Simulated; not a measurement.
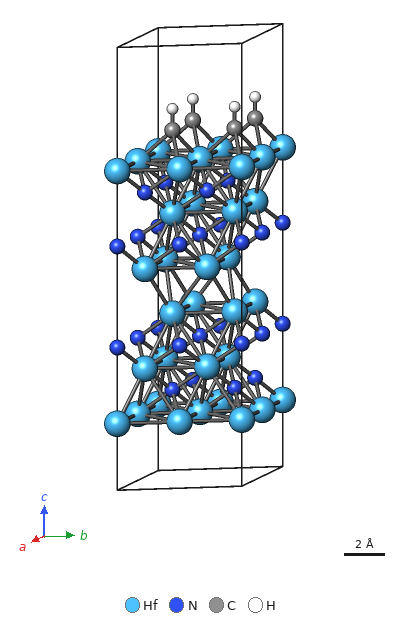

Fig. 1: The structure as given in the input (ball-and-stick view of the 2 × 2 repeat of the cell, with the vacuum cut short, seen slightly off an axis). An atom can appear more than once, as a periodic image.

Geometry relaxation, with input and output: Hf6HCN4 (part 1 of 3)

- system: Hf6HCN4 (slab, 12 atoms in the cell)
- method: DFT PBE, scalar-relativistic, plane waves, PAW, no spin polarisation

The structure derives from a Materials Project entry. The input holds or restrains some coordinates. Forces given for the steps count only the free coordinates. It belongs to a series of runs on one base structure; here: CH put at a hollow Hf-Hf-Hf site.

Input
```yaml
crystal:
  lattice:
    - [3.2255298414, 0.0, 0.0]
    - [-1.6127649207, 2.7933907833, 0.0]
    - [0.0, 0.0, 33.1632658013]
  atoms:
    - { symbol: Hf, position: [0.0, 0.0, 0.2563076885] }
    - { symbol: "N", position: [0.3333333333, 0.6666666667, 0.2968181666] }
    - { symbol: Hf, position: [0.6666666667, 0.3333333333, 0.3357272004] }
    - { symbol: "N", position: [0.0, 0.0, 0.3746362342] }
    - { symbol: Hf, position: [0.3333333333, 0.6666666667, 0.4151467124] }
    - { symbol: Hf, position: [0.6666666667, 0.3333333333, 0.4906957478] }
    - { symbol: "N", position: [0.0, 0.0, 0.5316978966] }
    - { symbol: Hf, position: [0.3333333333, 0.6666666667, 0.5711815587] }
    - { symbol: "N", position: [0.6666666667, 0.3333333333, 0.609413075] }
    - { symbol: Hf, position: [0.0, 0.0, 0.6488647796] }
    - { symbol: C, position: [0.3333333333, 0.6666666667, 0.7001263173] }
    - { symbol: H, position: [0.3333333333, 0.6666666667, 0.7332955476] }
basis:
  ecutwfc: 420
kpoints:
  mp_grid: { grid: [9, 9, 1] }
hamiltonian:
  xc: pbe
scf:
  occupations: { method: gaussian, width: 0.1 }
output:
  forces: true
  eigenvalues: true
  write_density: true
  write_potential: true
  elf: true
  volumetric_format: npy
relax:
  adjacent_minimum: "off"
  f_tol: 0.03
  max_steps: 70
  constraints: [{ sites: [0, 1, 2, 3, 4] }]
efield:
  axis: 3
  dipole_correction: true
  ramp_width: 0.04
```

Launched with:
```bash
dft run input.yaml --threads 2 --pin off --max-ram 5120MiB --backend cpu --events-out ev --progress --plain --runs-dir out
```

What the program printed
```
Engine: dft, x86_64-unknown-linux-gnu
Pseudopotentials: kind: paw
Pseudopotential: Hf, paw, valence charge 26, recommended cutoff 420 eV (normal), Hf.paw
Pseudopotential: N, paw, valence charge 5, recommended cutoff 420 eV (normal), N.paw
Pseudopotential: C, paw, valence charge 4, recommended cutoff 420 eV (normal), C.paw
Pseudopotential: H, paw, valence charge 1, recommended cutoff 420 eV (normal), H.paw
Functional definition: PBE
  parameter kappa = 0.804
  parameter beta = 0.06672455060314922
  exchange = pbe_x(kappa = kappa, mu = beta*pi^2/3)
  correlation = pbe_c(beta = beta)
Crystal: 12 atoms, lattice volume = 298.807 Å³
Basis set: ecut = 420 eV, 5955 PW (Γ), exchange–correlation on 48×48×450 points (8 copies of the dense FFT grid, shifted against one another)
Bands: 109, of which v1, the nominal top of the filled ones, is band 91 counted from 1 (90 counted from 0)
Symmetry: 6 space group operations
Space group: P3m1 (ITA 156), of the structure as read, at distance tolerance 6.7e-5 Å
k-points: 12 of 81 (time reversal used)
Non-local potential: Hf, projectors of the file, l = 0: 3, l = 1: 2, l = 2: 2, l = 3: 3
Non-local potential: N, projectors of the file, l = 0: 2, l = 1: 2, l = 2: 1
Non-local potential: C, projectors of the file, l = 0: 2, l = 1: 2, l = 2: 1
Non-local potential: H, projectors of the file, l = 0: 2, l = 1: 1
PAW form: soft (Blöchl's): semilocal exchange-correlation on the pseudo side does not see the compensation charge
PAW one-centre angular grid: Hf, 590 points (default); XC on 64 Gauss nodes
PAW one-centre angular grid: N, 110 points (default); XC on 64 Gauss nodes
PAW one-centre angular grid: C, 110 points (default); XC on 64 Gauss nodes
PAW one-centre angular grid: H, 110 points (default); XC on 64 Gauss nodes
Initial density: superposition of atomic densities (neutral atoms: chi_scale 0, normalization atom), corrected by the library's trained network
Initial wavefunctions: pseudopotential atomic-orbital guess
Functional: x = pbe(κ = 0.804, μ = 0.2195149727645171), c = pbe(β = 0.06672455060314922)
SCF iter   1: F=—  HF=-96141.755283 eV  |F-HF|=—  |Δ(HF+E_count)|=         —  Δρ=1.05e-2  dr2=1.11e1  ethr=1.77e-3  p=0.052 e·Å  D=3.17e-2 V/Å  ΔV_dip=-1.05 eV  dr2_dipole=7.38e-1  V_vac-E_F(+/−)=4.16/5.21 eV  ⟨swp⟩=6.0  Hψ=4985  notcnv=0  defer=23
efield: sawtooth ramp at fractional position 0.9748 (placed from the atoms, in the widest stretch of the axis that holds none; the zero of the levels goes with the place), width 0.0400; the density the first Hamiltonian is built on has a dipole p = 0.052 e·Å; the dipole correction subtracts the counter field D = 3.17e-2 V/Å, which shifts the + side's vacuum level by -1.05 eV against the − side's; the planar-averaged density in the ramp window peaks in size at 9.7e-6 e/Å³
preconditioner: auto → LDOS  [metal: Δε(μ)=0.077 eV  Ē_g=17.479 eV  σ=0.100 eV  W_gap=0.42  n_scr=92 (ndim 8)  ℏωp=27.9 eV  f_vac=0.464  D(μ)=5.63/eV (n_scr^D=18)  β→1.0]
SCF iter   2: F=—  HF=-96141.527329 eV  |F-HF|=—  |Δ(HF+E_count)|=   2.28e-1  Δρ=5.42e-3  dr2=7.46e-1  ethr=1.77e-3  p=0.021 e·Å  D=1.26e-2 V/Å  ΔV_dip=-0.42 eV  dr2_dipole=2.76e-2  V_vac-E_F(+/−)=4.10/4.51 eV  ⟨swp⟩=2.1  Hψ=1634  notcnv=0  defer=131
SCF iter   3: F=—  HF=-96141.497466 eV  |F-HF|=—  |Δ(HF+E_count)|=   2.99e-2  Δρ=2.33e-3  dr2=1.51e-1  ethr=4.12e-4  p=0.025 e·Å  D=1.49e-2 V/Å  ΔV_dip=-0.49 eV  dr2_dipole=3.05e-2  V_vac-E_F(+/−)=4.10/4.59 eV  ⟨swp⟩=2.5  Hψ=2056  notcnv=0  defer=135
SCF iter   4: F=—  HF=-96141.491066 eV  |F-HF|=—  |Δ(HF+E_count)|=   6.40e-3  Δρ=5.57e-4  dr2=1.63e-2  ethr=8.34e-5  p=0.024 e·Å  D=1.45e-2 V/Å  ΔV_dip=-0.48 eV  dr2_dipole=8.65e-4  V_vac-E_F(+/−)=4.08/4.56 eV  ⟨swp⟩=1.8  Hψ=1770  notcnv=0  defer=135
SCF iter   5: F=—  HF=-96141.490395 eV  |F-HF|=—  |Δ(HF+E_count)|=   6.71e-4  Δρ=1.93e-4  dr2=6.72e-4  ethr=9.02e-6  p=0.023 e·Å  D=1.41e-2 V/Å  ΔV_dip=-0.47 eV  dr2_dipole=1.17e-4  V_vac-E_F(+/−)=4.07/4.54 eV  ⟨swp⟩=1.8  Hψ=1329  notcnv=0  defer=135
SCF iter   6: F=—  HF=-96141.490372 eV  |F-HF|=—  |Δ(HF+E_count)|=   2.22e-5  Δρ=8.68e-5  dr2=4.22e-5  ethr=3.71e-7  p=0.023 e·Å  D=1.40e-2 V/Å  ΔV_dip=-0.46 eV  dr2_dipole=1.47e-6  V_vac-E_F(+/−)=4.07/4.54 eV  ⟨swp⟩=2.0  Hψ=1902  notcnv=0  defer=135
SCF iter   7: F=-96141.490374 eV  HF=-96141.490389 eV  |F-HF|=1.47e-5  |Δ(HF+E_count)|=   1.63e-5  Δρ=4.10e-5  dr2=1.70e-5  ethr=1.24e-8  p=0.023 e·Å  D=1.39e-2 V/Å  ΔV_dip=-0.46 eV  dr2_dipole=4.19e-6  V_vac-E_F(+/−)=4.07/4.53 eV  ⟨swp⟩=24.6  Hψ=18820  notcnv=0
SCF 1 converged in 7 iterations: F = -96141.490374 eV  dr2 = 1.70e-5
  greatest PAW one-centre occupation: 0.998 electrons in one spin orbital (limit 2), on the Hf atom at site 4 (counted from 0), in its partial waves of l = 0
relax step   1: F+E_penalty+E_count = -96141.49037395 eV  Δ(F+E_penalty+E_count) = +0.000e0 eV  max|allowed force component| = 2.651e0 eV/Å  Δτ_max = 0.0000 Å  (7 SCF iters, dr2 threshold 2.25e-5 eV, accepted)
Initial density: handed on by an earlier stage of this run
Initial wavefunctions: those handed on with the density
SCF iter   1: F=—  HF=-96143.441103 eV  |F-HF|=—  |Δ(HF+E_count)|=         —  Δρ=2.80e-2  dr2=2.61e1  ethr=3.10e-3  p=0.023 e·Å  D=1.39e-2 V/Å  ΔV_dip=-0.46 eV  dr2_dipole=1.59e1  V_vac-E_F(+/−)=4.20/4.66 eV  ⟨swp⟩=4.2  Hψ=3243  notcnv=0  defer=37
efield: sawtooth ramp at fractional position 0.9748 (handed on by an earlier solve), width 0.0400; the density the first Hamiltonian is built on has a dipole p = 0.023 e·Å; the dipole correction subtracts the counter field D = 1.39e-2 V/Å, which shifts the + side's vacuum level by -0.46 eV against the − side's; the planar-averaged density in the ramp window peaks in size at 5.9e-7 e/Å³
preconditioner: auto → LDOS  [metal: Δε(μ)=0.007 eV  Ē_g=17.484 eV  σ=0.100 eV  W_gap=0.04  n_scr=92 (ndim 8)  ℏωp=27.9 eV  f_vac=0.467  D(μ)=5.89/eV (n_scr^D=18)  β→1.0]
SCF iter   2: F=—  HF=-96145.514140 eV  |F-HF|=—  |Δ(HF+E_count)|=    2.07e0  Δρ=5.14e-2  dr2=1.76e2  ethr=3.10e-3  p=-0.029 e·Å  D=-1.74e-2 V/Å  ΔV_dip=0.58 eV  dr2_dipole=1.28e2  V_vac-E_F(+/−)=4.61/4.03 eV  ⟨swp⟩=3.2  Hψ=2085  notcnv=0  defer=119  recentre
SCF iter   3: F=—  HF=-96142.754504 eV  |F-HF|=—  |Δ(HF+E_count)|=    2.76e0  Δρ=1.60e-2  dr2=1.92e1  ethr=3.10e-3  p=0.032 e·Å  D=1.92e-2 V/Å  ΔV_dip=-0.64 eV  dr2_dipole=1.48e1  V_vac-E_F(+/−)=4.04/4.67 eV  ⟨swp⟩=2.3  Hψ=1887  notcnv=0  defer=105
SCF iter   4: F=—  HF=-96142.394590 eV  |F-HF|=—  |Δ(HF+E_count)|=   3.60e-1  Δρ=6.57e-3  dr2=6.77e0  ethr=3.10e-3  p=0.017 e·Å  D=1.00e-2 V/Å  ΔV_dip=-0.33 eV  dr2_dipole=5.37e0  V_vac-E_F(+/−)=4.28/4.61 eV  ⟨swp⟩=1.6  Hψ=1538  notcnv=0  defer=109
SCF iter   5: F=—  HF=-96142.355699 eV  |F-HF|=—  |Δ(HF+E_count)|=   3.89e-2  Δρ=5.00e-3  dr2=2.13e0  ethr=3.10e-3  p=-0.006 e·Å  D=-3.72e-3 V/Å  ΔV_dip=0.12 eV  dr2_dipole=1.68e0  V_vac-E_F(+/−)=4.61/4.48 eV  ⟨swp⟩=1.1  Hψ=1346  notcnv=0  defer=111
SCF iter   6: F=—  HF=-96142.345935 eV  |F-HF|=—  |Δ(HF+E_count)|=   9.76e-3  Δρ=1.41e-3  dr2=1.01e-1  ethr=1.18e-3  p=-0.007 e·Å  D=-4.00e-3 V/Å  ΔV_dip=0.13 eV  dr2_dipole=8.02e-2  V_vac-E_F(+/−)=4.65/4.52 eV  ⟨swp⟩=1.2  Hψ=1321  notcnv=0  defer=118
SCF iter   7: F=—  HF=-96142.342868 eV  |F-HF|=—  |Δ(HF+E_count)|=   3.07e-3  Δρ=1.23e-3  dr2=1.56e-1  ethr=5.60e-5  p=-0.008 e·Å  D=-4.85e-3 V/Å  ΔV_dip=0.16 eV  dr2_dipole=1.24e-1  V_vac-E_F(+/−)=4.68/4.52 eV  ⟨swp⟩=2.0  Hψ=1569  notcnv=0  defer=120
SCF iter   8: F=—  HF=-96142.342146 eV  |F-HF|=—  |Δ(HF+E_count)|=   7.23e-4  Δρ=1.38e-4  dr2=5.33e-4  ethr=5.60e-5  p=-0.007 e·Å  D=-4.47e-3 V/Å  ΔV_dip=0.15 eV  dr2_dipole=3.85e-4  V_vac-E_F(+/−)=4.68/4.53 eV  ⟨swp⟩=1.4  Hψ=1246  notcnv=0  defer=120
SCF iter   9: F=—  HF=-96142.341621 eV  |F-HF|=—  |Δ(HF+E_count)|=   5.25e-4  Δρ=7.79e-5  dr2=6.17e-4  ethr=2.95e-7  p=-0.007 e·Å  D=-4.44e-3 V/Å  ΔV_dip=0.15 eV  dr2_dipole=4.17e-4  V_vac-E_F(+/−)=4.68/4.54 eV  ⟨swp⟩=2.0  Hψ=2048  notcnv=0  defer=121
SCF iter  10: F=-96142.341591 eV  HF=-96142.341623 eV  |F-HF|=3.21e-5  |Δ(HF+E_count)|=   2.13e-6  Δρ=2.30e-5  dr2=1.92e-5  ethr=5.52e-8  p=-0.007 e·Å  D=-4.52e-3 V/Å  ΔV_dip=0.15 eV  dr2_dipole=1.44e-5  V_vac-E_F(+/−)=4.68/4.53 eV  ⟨swp⟩=29.4  Hψ=18650  notcnv=0
SCF 2 converged in 10 iterations: F = -96142.341591 eV  dr2 = 1.92e-5
[... from here on the iterations of each SCF are left out, up to the last one ...]
relax step   2: F+E_penalty+E_count = -96142.34159074 eV  Δ(F+E_penalty+E_count) = -8.512e-1 eV  max|allowed force component| = 1.488e0 eV/Å  Δτ_max = 0.1942 Å  (10 SCF iters, dr2 threshold 1.00e-4 eV, accepted)
efield: sawtooth ramp at fractional position 0.9748 (handed on by an earlier solve), width 0.0400; the density the first Hamiltonian is built on has a dipole p = -0.007 e·Å; the dipole correction subtracts the counter field D = -4.52e-3 V/Å, which shifts the + side's vacuum level by +0.15 eV against the − side's; the planar-averaged density in the ramp window peaks in size at 6.2e-7 e/Å³
preconditioner: auto → LDOS  [insulator: Δε(μ)=0.102 eV  Ē_g=17.504 eV  σ=0.100 eV  W_gap=0.51  n_scr=92 (ndim 8)  ℏωp=27.9 eV  f_vac=0.472  D(μ)=4.96/eV (n_scr^D=18)  ε∞_Penn≈3.5  β→1.0]
SCF 3 converged in 15 iterations: F = -96142.647377 eV  dr2 = 5.56e-5
relax step   3: F+E_penalty+E_count = -96142.64737697 eV  Δ(F+E_penalty+E_count) = -3.058e-1 eV  max|allowed force component| = 1.071e0 eV/Å  Δτ_max = 0.1947 Å  (15 SCF iters, dr2 threshold 1.00e-4 eV, accepted)
efield: sawtooth ramp at fractional position 0.9748 (handed on by an earlier solve), width 0.0400; the density the first Hamiltonian is built on has a dipole p = -0.008 e·Å; the dipole correction subtracts the counter field D = -4.96e-3 V/Å, which shifts the + side's vacuum level by +0.16 eV against the − side's; the planar-averaged density in the ramp window peaks in size at 4.7e-7 e/Å³
preconditioner: auto → LDOS  [metal: Δε(μ)=0.026 eV  Ē_g=17.444 eV  σ=0.100 eV  W_gap=0.15  n_scr=92 (ndim 8)  ℏωp=27.9 eV  f_vac=0.474  D(μ)=4.64/eV (n_scr^D=16)  β→1.0]
SCF 4 converged in 7 iterations: F = -96142.637796 eV  dr2 = 8.66e-6
relax step   4: F+E_penalty+E_count = -96142.63779625 eV  Δ(F+E_penalty+E_count) = +9.581e-3 eV  max|allowed force component| = 1.865e0 eV/Å  Δτ_max = 0.1931 Å  (7 SCF iters, dr2 threshold 1.00e-4 eV, rejected (line search))
efield: sawtooth ramp at fractional position 0.9748 (handed on by an earlier solve), width 0.0400; the density the first Hamiltonian is built on has a dipole p = 0.008 e·Å; the dipole correction subtracts the counter field D = 5.14e-3 V/Å, which shifts the + side's vacuum level by -0.17 eV against the − side's; the planar-averaged density in the ramp window peaks in size at 9.0e-7 e/Å³
preconditioner: auto → LDOS  [metal: Δε(μ)=0.009 eV  Ē_g=17.429 eV  σ=0.100 eV  W_gap=0.05  n_scr=92 (ndim 8)  ℏωp=27.9 eV  f_vac=0.473  D(μ)=9.20/eV (n_scr^D=66)  β→1.0]
SCF 5 converged in 11 iterations: F = -96142.750697 eV  dr2 = 1.58e-8
relax step   5: F+E_penalty+E_count = -96142.75069651 eV  Δ(F+E_penalty+E_count) = -1.033e-1 eV  max|allowed force component| = 4.493e-1 eV/Å  Δτ_max = 0.0923 Å  (11 SCF iters, accepted)
efield: sawtooth ramp at fractional position 0.9748 (handed on by an earlier solve), width 0.0400; the density the first Hamiltonian is built on has a dipole p = -0.004 e·Å; the dipole correction subtracts the counter field D = -2.18e-3 V/Å, which shifts the + side's vacuum level by +0.07 eV against the − side's; the planar-averaged density in the ramp window peaks in size at 1.3e-6 e/Å³
preconditioner: auto → LDOS  [metal: Δε(μ)=0.087 eV  Ē_g=17.444 eV  σ=0.100 eV  W_gap=0.45  n_scr=92 (ndim 8)  ℏωp=27.9 eV  f_vac=0.473  D(μ)=4.27/eV (n_scr^D=16)  β→1.0]
SCF 6 converged in 5 iterations: F = -96142.761479 eV  dr2 = 2.54e-5
relax step   6: F+E_penalty+E_count = -96142.76147904 eV  Δ(F+E_penalty+E_count) = -1.078e-2 eV  max|allowed force component| = 2.491e-1 eV/Å  Δτ_max = 0.0598 Å  (5 SCF iters, dr2 threshold 3.55e-5 eV, accepted)
efield: sawtooth ramp at fractional position 0.9748 (handed on by an earlier solve), width 0.0400; the density the first Hamiltonian is built on has a dipole p = -0.000 e·Å; the dipole correction subtracts the counter field D = -2.56e-4 V/Å, which shifts the + side's vacuum level by +0.01 eV against the − side's; the planar-averaged density in the ramp window peaks in size at 1.7e-6 e/Å³
preconditioner: auto → LDOS  [insulator: Δε(μ)=0.103 eV  Ē_g=17.436 eV  σ=0.100 eV  W_gap=0.53  n_scr=92 (ndim 8)  ℏωp=27.9 eV  f_vac=0.473  D(μ)=5.68/eV (n_scr^D=18)  ε∞_Penn≈3.6  β→1.0]
SCF 7 converged in 6 iterations: F = -96142.764347 eV  dr2 = 1.42e-6
relax step   7: F+E_penalty+E_count = -96142.76434726 eV  Δ(F+E_penalty+E_count) = -2.868e-3 eV  max|allowed force component| = 1.013e-2 eV/Å  Δτ_max = 0.0183 Å  (6 SCF iters, dr2 threshold 1.09e-5 eV, accepted)
iter 1 solved again at ethr=7.82e-10 eV; its pass at ethr=3.10e-3 eV (dr2=1.42e-6 eV) is discarded
```

The PBE relaxation behind this (12 atoms in its input) took 4.3 min of wall time on 2 threads of AMD EPYC 7R43 (Zen 3), with a peak memory of 0.91 GiB. The host was shared with other jobs. The program was a development build.
